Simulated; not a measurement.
# BSiH3 (triplet): wave-function methods side by side at distance B1–H4 along a hydrogen transfer = 1.430 Å, cc-pVDZ, part 2 of 2

Gaussian basis; cc-pVDZ, core rule «outside noble gas», up to 6 orbitals frozen.

### Step 8. CCSDT(Q) on UHF

Input file in.yaml:

```yaml
crystal:
  periodic: [false, false, false]
  atoms:
    - {symbol: B, position_ang: [-1.992158, 0.000000, 0.000000]}
    - {symbol: H, position_ang: [-2.588892, 1.033571, 0.000000]}
    - {symbol: H, position_ang: [-2.588892, -1.033571, 0.000000]}
    - {symbol: H, position_ang: [-0.562158, 0.000000, 0.000000]}
    - {symbol: Si, position_ang: [0.972842, 0.000000, 0.000000]}
basis:
  gaussian: {orbitals: cc-pVDZ}
magnetization: {spin_polarized: true, initial_magnetization: 2}
correlation: {method: ccsdt_q, electrons: outside_noble_gas}
```

Started as:

```bash
> dft run in.yaml --threads 1 --pin off --events-out ev --progress --plain --max-ram 2393MiB
```

Output (excerpt; [...] marks lines left out):

```text
Functional definition: HF
  name "HF"
  cite "Fock, Z. Phys. 61, 126 (1930) doi:10.1007/BF01340294"
  parent pbe
[...]
875 factors; integrals over basis functions are off by at most 2.1e-7 eV
[...]
mean field -8577.11732990 eV, -315.2032480950 hartree, gradient 1.9e-6 eV, S^2 2.032373; 8 other end points of the search recorded, 0 dependent functions left out
determinant -8577.11732990 eV, -315.2032480950 hartree, with singles and doubles -8582.38109063 eV, -315.3966877339 hartree
determinant -8575.72177401 eV, -315.1519623619 hartree, with singles and doubles -8580.98615406 eV, -315.3454247603 hartree
determinant -8575.66147045 eV, -315.1497462469 hartree, with singles and doubles -8580.96359390 eV, -315.3445956898 hartree
determinant -8575.57417842 eV, -315.1465383239 hartree, with singles and doubles -8580.85601619 eV, -315.3406422820 hartree
determinant -8574.13392242 eV, -315.0936098924 hartree, with singles and doubles -8578.74202083 eV, -315.2629543853 hartree
6 core orbitals not correlated: weight in the atoms' cores, before any rotation towards them, 1.000 or more for the frozen orbitals, at most 0.000 for the correlated occupied ones
reference -8577.11732990 eV, -315.2032480950 hartree; 6, 4 occupied and 35, 37 virtual orbitals, 875 factors
second order -4.09500864 eV of doubles, -0.00000000 eV of singles
cycle   1  -4.89066635 eV  change   -8.0e-1 eV  update   9.0e-2
[...]
cycle  20  -5.46353369 eV  change   -6.4e-7 eV  update   4.2e-7
perturbative correction -0.00974038 eV, -0.0003579525 hartree
Total energy: -8582.59060398 eV, -315.4043872074 hartree
```

Run time: 17 s. Hardware: 1 thread of AMD EPYC 9R45, shared host; peak memory 0.43 GiB.

From the report: ⟨S²⟩ of the determinant 2.032 (pure triplet: 2.00); correlation -5.4733 eV; T1 0.047; largest double amplitude 0.10.

### Step 9. CASSCF and MRCISD+Q, 4 electrons in 4 orbitals

Changes to in.yaml since step 8:

```diff
@@ -10,3 +10,3 @@
   gaussian: {orbitals: cc-pVDZ}
-magnetization: {spin_polarized: true, initial_magnetization: 2}
-correlation: {method: ccsdt_q, electrons: outside_noble_gas}
+magnetization: {spin_polarized: false, initial_magnetization: 2}
+correlation: {method: fic_mrcisd_q, electrons: outside_noble_gas, active_space: {window: {electrons: 4, orbitals: 4}}}
```

Launched as before.

Output (excerpt; [...] marks lines left out):

```text
Functional definition: HF
  name "HF"
  cite "Fock, Z. Phys. 61, 126 (1930) doi:10.1007/BF01340294"
  parent pbe
[...]
446 factors; integrals over basis functions are off by at most 1.3e-3 eV
[...]
mean field -8576.97356046 eV, -315.1979646655 hartree, gradient 1.7e-6 eV, S^2 2.000000; 6 other end points of the search recorded, 0 dependent functions left out
reference -8576.97356046 eV, -315.1979646655 hartree; 12, 10 occupied and 35, 37 virtual orbitals, 446 factors
state -8577.44844583 eV, -315.2154163809 hartree
contracted CI cycle   1: correlation 0.00000000 eV, 0.0000000000 hartree, residual 1.57e1 eV
contracted CI cycle   2: correlation -4.38796353 eV, -0.1612546855 hartree, residual 2.91e0 eV
contracted CI cycle   3: correlation -4.55674349 eV, -0.1674572347 hartree, residual 1.04e0 eV
contracted CI cycle   4: correlation -4.58168473 eV, -0.1683738084 hartree, residual 4.52e-1 eV
[...]
contracted CI cycle   3: correlation -4.61271707 eV, -0.1695142258 hartree, residual 7.06e-1 eV
contracted CI cycle   4: correlation -4.62511178 eV, -0.1699697228 hartree, residual 2.59e-1 eV
contracted CI cycle   5: correlation -4.62730480 eV, -0.1700503149 hartree, residual 1.20e-1 eV
contracted CI cycle   6: correlation -4.62773002 eV, -0.1700659415 hartree, residual 5.33e-2 eV
contracted CI cycle   7: correlation -4.62780568 eV, -0.1700687218 hartree, residual 2.15e-2 eV
contracted CI cycle   8: correlation -4.62781815 eV, -0.1700691802 hartree, residual 7.88e-3 eV
contracted CI cycle   9: correlation -4.62781948 eV, -0.1700692289 hartree, residual 2.67e-3 eV
contracted CI cycle  10: correlation -4.62781961 eV, -0.1700692340 hartree, residual 9.75e-4 eV
state -8577.36211804 eV, -315.2122438931 hartree; corrected -8582.48789463 eV, -315.4006127083 hartree
state -8577.44844583 eV, -315.2154163809 hartree; corrected -8582.54887912 eV, -315.4028538469 hartree
Total energy: -8582.54887912 eV, -315.4028538469 hartree
```

Run time: 1.4 s. Hardware: 1 thread of AMD EPYC 9R45, shared host.

From the report: 10 determinants; active occupations 1.97, 1.00, 1.00, 0.03.

### Step 10. CASSCF and NEVPT2, 4 electrons in 4 orbitals

Changes to in.yaml since step 9:

```diff
@@ -11,2 +11,2 @@
 magnetization: {spin_polarized: false, initial_magnetization: 2}
-correlation: {method: fic_mrcisd_q, electrons: outside_noble_gas, active_space: {window: {electrons: 4, orbitals: 4}}}
+correlation: {method: sc_nevpt2, electrons: outside_noble_gas, active_space: {window: {electrons: 4, orbitals: 4}}}
```

Launched as before.

Output (excerpt; [...] marks lines left out):

```text
Functional definition: HF
  name "HF"
  cite "Fock, Z. Phys. 61, 126 (1930) doi:10.1007/BF01340294"
  parent pbe
[...]
446 factors; integrals over basis functions are off by at most 1.3e-3 eV
[...]
mean field -8576.97356046 eV, -315.1979646655 hartree, gradient 1.7e-6 eV, S^2 2.000000; 6 other end points of the search recorded, 0 dependent functions left out
reference -8576.97356046 eV, -315.1979646655 hartree; 12, 10 occupied and 35, 37 virtual orbitals, 446 factors
state -8577.44844583 eV, -315.2154163809 hartree
state -8577.44844583 eV, -315.2154163809 hartree; corrected -8581.20285723 eV, -315.3533884550 hartree
state -8577.36211804 eV, -315.2122438931 hartree
state -8577.36211804 eV, -315.2122438931 hartree; corrected -8581.20457419 eV, -315.3534515521 hartree
state -8577.36211804 eV, -315.2122438931 hartree; corrected -8581.20457419 eV, -315.3534515521 hartree
the orbitals are reached from a further start. From the first start the search ends at -8577.44843892 eV, -315.2154161270 hartree
WARN: the results are in doubt because another end's mean lies 0.086 eV lower, and its corrected mean 0.002 eV higher
Total energy: -8581.20457419 eV, -315.3534515521 hartree
In doubt: another end's mean lies 0.086 eV lower, and its corrected mean 0.002 eV higher
```

Wall time 0.9 s (1 thread of AMD EPYC 9R45, shared host).

From the report: 10 determinants; active occupations 1.96, 1.00, 1.00, 0.04. Mind the lines of doubt at the end of the log.

### Step 11. CASSCF and NEVPT2, 10 electrons in 11 orbitals

Changes to in.yaml since step 10:

```diff
@@ -11,2 +11,2 @@
 magnetization: {spin_polarized: false, initial_magnetization: 2}
-correlation: {method: sc_nevpt2, electrons: outside_noble_gas, active_space: {window: {electrons: 4, orbitals: 4}}}
+correlation: {method: sc_nevpt2, electrons: outside_noble_gas, active_space: {window: {electrons: 10, orbitals: 11}, shells: [{species: B, l: s, shell: 2}, {species: B, l: p, shell: 2}, {species: H, l: s, shell: 1}, {species: Si, l: s, shell: 3}, {species: Si, l: p, shell: 3}]}}
```

The command is unchanged.

Output (excerpt; [...] marks lines left out):

```text
Functional definition: HF
  name "HF"
  cite "Fock, Z. Phys. 61, 126 (1930) doi:10.1007/BF01340294"
  parent pbe
[...]
875 factors; integrals over basis functions are off by at most 2.1e-7 eV
[...]
mean field -8576.97357641 eV, -315.1979652516 hartree, gradient 1.7e-6 eV, S^2 2.000000; 6 other end points of the search recorded, 0 dependent functions left out
reference -8576.97357641 eV, -315.1979652516 hartree; 12, 10 occupied and 35, 37 virtual orbitals, 875 factors
state -8579.07770266 eV, -315.2752904650 hartree
state -8579.07770266 eV, -315.2752904650 hartree; corrected -8581.58150612 eV, -315.3673035450 hartree
Total energy: -8581.58150612 eV, -315.3673035450 hartree
Checks for a lower state left out: starts, orbital_swaps
```

It took 9 s on 1 thread of AMD EPYC 9R45, shared host.

From the report: 52,896 determinants; active occupations 1.98, 1.98, 1.97, 1.93, 1.00, 0.99, 0.06, 0.02, 0.02, 0.02, 0.02.

### Step 12. How many determinants matter

Natural occupations of the CASSCF valence state about the gap (report; correlated orbitals 1 to 10): 1.983, 1.978, 1.975, 1.931, 1.000, 0.991, 0.062, 0.025, 0.021, 0.018. The count of effectively unpaired electrons, Σ n²(2 − n)², is 2.04; a single determinant of this spin has 2.

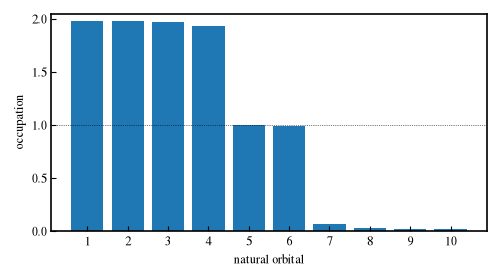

Natural occupations of the CASSCF valence state.

### Step 13. All levels against the top one

The yardstick is UCCSDT(Q), where the cluster series has nearly closed. Rows without a time come out of other runs: HF, MP2 and CCSD of CCSD(T), CCSDT of CCSDT(Q), CASSCF and MRCISD of the multireference runs.

Differences are taken before rounding.

```tsv
method	energy from the lowest RHF (meV)	from UCCSDT(Q) (meV)	time
RHF	0.0	+5617.0	
UHF	-143.8	+5473.3	
RMP2	-4265.5	+1351.6	
UMP2	-4238.7	+1378.3	
CISD	-4989.0	+628.1	1.5 s
RCCSD	-5407.1	+209.9	
UCCSD	-5409.7	+207.4	
RCCSD(T)	-5562.1	+55.0	1.6 s
UCCSD(T)	-5561.6	+55.4	2 s
BCCD(T)	-5562.4	+54.6	1.9 s
RCCSDT	-5607.1	+10.0	
UCCSDT	-5607.3	+9.7	
RCCSDT(Q)	-5614.6	+2.4	18 s
UCCSDT(Q)	-5617.0	0	17 s
CASSCF pair	-474.9	+5142.2	
MRCISD pair	-5063.5	+553.6	
MRCISD+Q pair	-5575.3	+41.7	1.4 s
CASSCF valence	-2104.1	+3512.9	
NEVPT2 valence	-4607.9	+1009.1	9 s
```

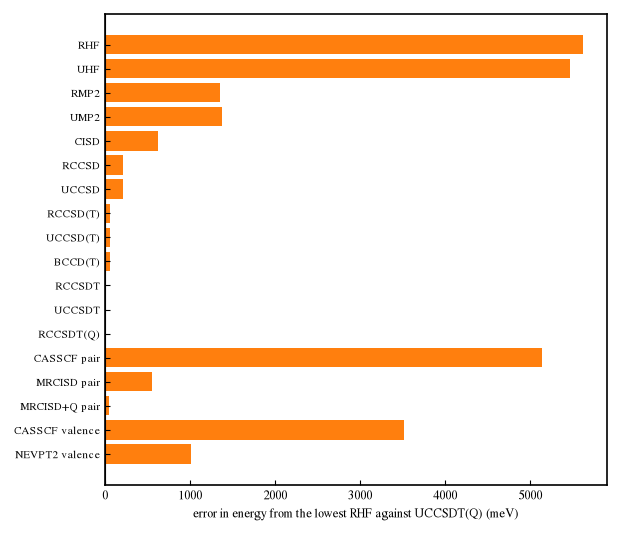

Error of each method against UCCSDT(Q).

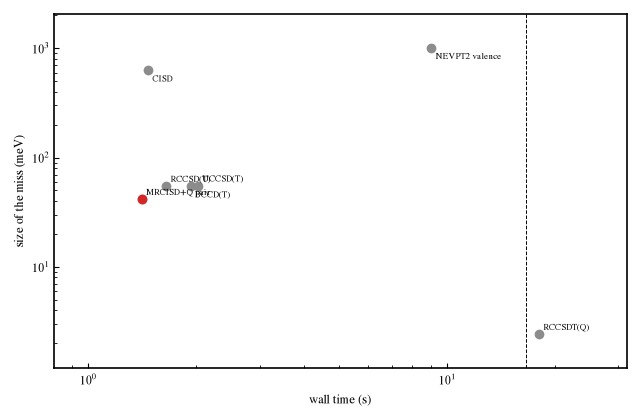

Accuracy for the time spent; red marks the levels that beat every quicker one drawn (of those quicker than the yardstick), and the dashed line is the time of UCCSDT(Q). Times are from a shared host.

Not comparable, so not listed: CASSCF and NEVPT2, 4 electrons in 4 orbitals (they don't share determinant, frozen orbitals or solution with the rows shown, or repeat one).

### Step 14. What came out

What follows sums up all 2 parts.

| quantity | value |
| --- | --- |
| UCCSDT(Q) below the RHF energy | -5.6170 eV |
| RMP2 from UCCSDT(Q) | +1351.6 meV |
| UMP2 from UCCSDT(Q) | +1378.3 meV |
| RCCSD from UCCSDT(Q) | +209.9 meV |
| RCCSD(T) from UCCSDT(Q) | +55.0 meV |
| UCCSD(T) from UCCSDT(Q) | +55.4 meV |
| RCCSDT(Q) from UCCSDT(Q) | +2.4 meV |
| MRCISD+Q pair from UCCSDT(Q) | +41.7 meV |
| NEVPT2 valence from UCCSDT(Q) | +1009.1 meV |
| levels within 1 kcal/mol (43 meV) | RCCSDT, UCCSDT, RCCSDT(Q), MRCISD+Q pair |
| T1 diagnostic | 0.040 |
| effectively unpaired electrons | 2.04 |

**Reading.** RCCSD(T) misses by +55.0 meV, 1.0 % of the correlation energy. One determinant dominates. Of the multireference levels listed MRCISD+Q pair comes nearest in total energy (+41.7 meV), which doesn't show that its space is the better one. These misses are within one basis, not against nature; the frozen cores of restricted and unrestricted runs differ, which can shift their rows.

For cost: MRCISD+Q pair gets within 41.7 meV in 1.4 s, where UCCSDT(Q) took 17 s.
